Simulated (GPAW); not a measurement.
InS (Pnnm), treated twice.

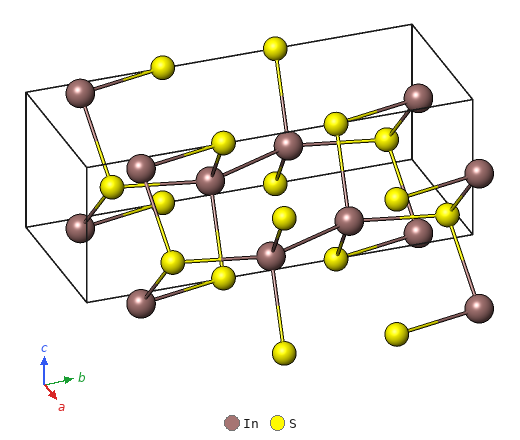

The structure (indium brown, sulfur yellow). 2×1×1 cells are drawn. Some periodic images of atoms are drawn too.

The database entry behind the starting cell differs from later determinations by our own check (old, unrefined inner coordinates), so it need not match the best structure at ambient conditions.

Symmetry: Pnnm, No. 58, orthorhombic system. The conventional cell has a = 4.443 Å, b = 10.642 Å, c = 3.940 Å, α = 90.00°, β = 90.00°, γ = 90.00°. In has 3 S at 2.56 to 2.58 Å and 1 In at 2.80 Å nearest. S has 3 In at 2.56 to 2.58 Å nearest. Farther neighbours and most contacts between anions are not listed.

```
In S
1.0
     4.44300    0.00000    0.00000
     0.00000   10.64200    0.00000
     0.00000    0.00000    3.94000
In S
4 4
Direct
  0.12500 0.12100 0.00000
  0.87500 0.87900 0.00000
  0.62500 0.37900 0.50000
  0.37500 0.62100 0.50000
  0.99500 0.35500 0.00000
  0.00500 0.64500 0.00000
  0.49500 0.14500 0.50000
  0.50500 0.85500 0.50000
```

The cell and positions come from the Crystallography Open Database and are kept as given unless a step says otherwise.

The first (GPAW, G0W0 on LDA, PAW, 4×2×4 mesh, 196 bands, screening to 60 eV, Godby-Needs plasmon pole) moved the gap on the mesh from 1.03 eV to 1.81 eV.

Question: What gap does the second give (GPAW, G0W0 on LDA, extrapolated in the cutoff, PAW, 4×2×4 mesh, screening to 100 eV, Godby-Needs plasmon pole)?

1.78 eV, that is −0.03 eV from the first. 

These stock PAW sets were not made for GW.

In the G0W0, extrapolated in the cutoff run levels were corrected at 3 k points alone, so a gap called «on the mesh» is the least over those, and an edge elsewhere would be missed.

Measured cost of this study's runs, whether or not they are used above (GPAW, LDA, InS, 8 atoms, cutoff 450 eV), all on 8 MPI ranks of Intel Xeon Platinum 8259CL at 2.50GHz (Skylake/Cascade Lake), shared host:

| run | k-mesh | bands | screening cutoff | frequencies | wall time |
| --- | --- | --- | --- | --- | --- |
| SCF | 6×2×6 | – | – | – | 32 s |
| states at fixed density | 4×2×4 | 433 | – | – | 3.2 min |
| G0W0 | 4×2×4 | 196 | 60 eV | plasmon pole | 3.6 min |
| G0W0 | 4×2×4 | – | 100 eV | plasmon pole | 18 min |

Each time is that of one step. Some steps read the files of earlier runs, which need not all be listed here.

[Paths, hosts, dates, memory and timing lines, banners, echoed tables and standing remarks are left out of the program output.]

[Logs are printed without paths, hosts, clocks, repeated set-up lines and the standing remarks that a program may print on its own settings, such as how far it seeks lower states.]

[Runs of the session that timed out or met a known fault of the program may be left out.]

[Hosts, paths, dates, database ids (printed as entryN), source tags and the programs' standing remarks are cut or masked in the printed files.]
